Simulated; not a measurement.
**Single-point calculation of Pd2S2 (charge −1)**

System: Pd2S2, charge −1, multiplicity 4.
Method: UKS BHLYP-D4/def2-TZVPD.

The geometry comes from this level: PBE0-D4/def2-SVPD.

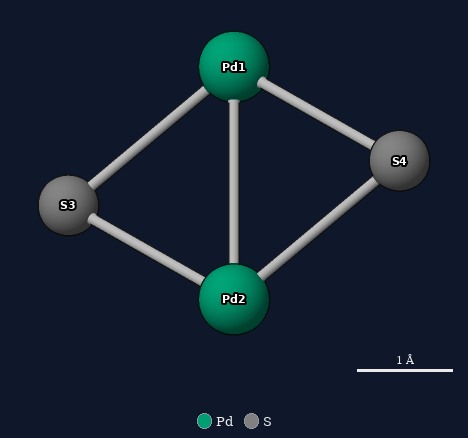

*The input geometry (ball-and-stick view, seen at a tilt; atoms are numbered from 1 in the order of the input). Sticks mark near contacts.*

Bond lengths as drawn: Pd–Pd 2.55 Å and Pd–S 2.31 Å.

## Input file
```yaml
crystal:
  periodic: [false, false, false]
  atoms:
    - {symbol: Pd, position_ang: [-0.058924, 1.275114, -0.043870]}
    - {symbol: Pd, position_ang: [0.058883, -1.275120, 0.043883]}
    - {symbol: S, position_ang: [-1.925788, -0.087923, 0.030229]}
    - {symbol: S, position_ang: [1.925830, 0.087920, -0.030233]}
basis:
  gaussian: {orbitals: def2-TZVPD, initial_orbitals: start.molden}
total_charge: -1
magnetization: {spin_polarized: true, initial_magnetization: 3}
hamiltonian: {xc: {name: BHLYP}, dispersion: d4}
scf: {omitted_lower_state_checks: [starts]}
output: {orbitals: {seedname: orbitals}}
```

Run on 4 threads of AMD EPYC, 15 GiB of memory available, shared host.

Launch command:
```bash
dft run in.yaml --threads 4 --pin off --events-out ev --progress --plain --max-ram 3916MiB
```

## Log
```
Functional definition: BHLYP
  name "BHLYP"
  cite "Becke, J. Chem. Phys. 98, 1372 (1993) doi:10.1063/1.464304"
  cite "Becke, Phys. Rev. A 38, 3098 (1988) doi:10.1103/PhysRevA.38.3098"
  cite "Lee, Yang & Parr, Phys. Rev. B 37, 785 (1988) doi:10.1103/PhysRevB.37.785"
  parameter a = 0.5
  exchange = (1 - a)*b88_x + a*exact_x
  correlation = lyp_c
these checks for a lower state are left out or cut short: starts
1556 factors; their error is unknown
mean field evaluation 1: about -28628.2502 eV, gradient 7.0e0 eV
mean field evaluation 2: about -28628.3711 eV, gradient 2.2e-1 eV
mean field evaluation 4: about -28628.7098 eV, gradient 3.6e-1 eV
mean field evaluation 8: about -28628.7751 eV, gradient 4.9e-2 eV
mean field evaluation 16: about -28628.7752 eV, gradient 1.4e-5 eV
mean field -28628.77515751 eV, -1052.0880817576 hartree, gradient 1.4e-5 eV, S^2 3.793432; 0 other end points of the search recorded, 0 dependent functions left out
reference -28628.77530027 eV, -1052.0880870039 hartree; 36, 33 occupied and 136, 139 virtual orbitals, 1556 factors
Total energy: -28629.18353032 eV, -1052.1030891818 hartree
Checks for a lower state left out: starts
```

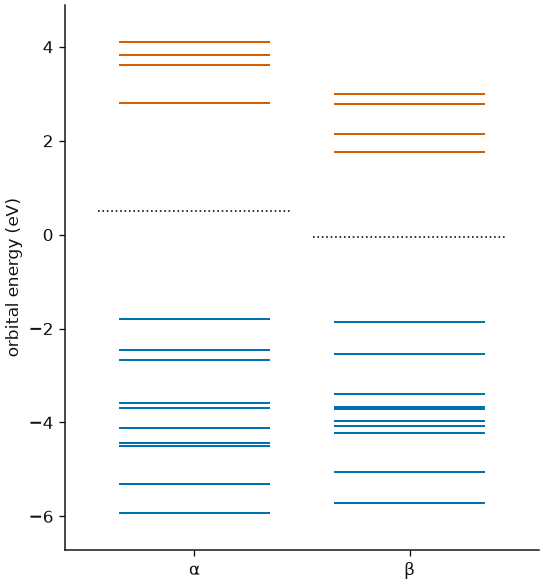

*Orbital energies near the frontier for α and β spins; the dotted line parts filled from empty levels, and levels within 0.02 eV of each other stand side by side.*

α: highest filled −1.79 eV, lowest empty 2.81 eV, 4.60 eV apart; β: highest filled −1.85 eV, lowest empty 1.76 eV, 3.61 eV apart.

## Summary

```tsv
quantity	value
outcome	converged
total energy	−28629.1835 eV
mean-field energy	−28628.7753 eV
dispersion energy	−0.4082 eV
⟨S²⟩	3.793
SCF solution under orbital rotations	stable
HOMO (either spin)	−1.79 eV
LUMO (either spin)	1.76 eV
wall time	9.5 s (CPU time 36 s)
peak memory	1.1 GiB
```
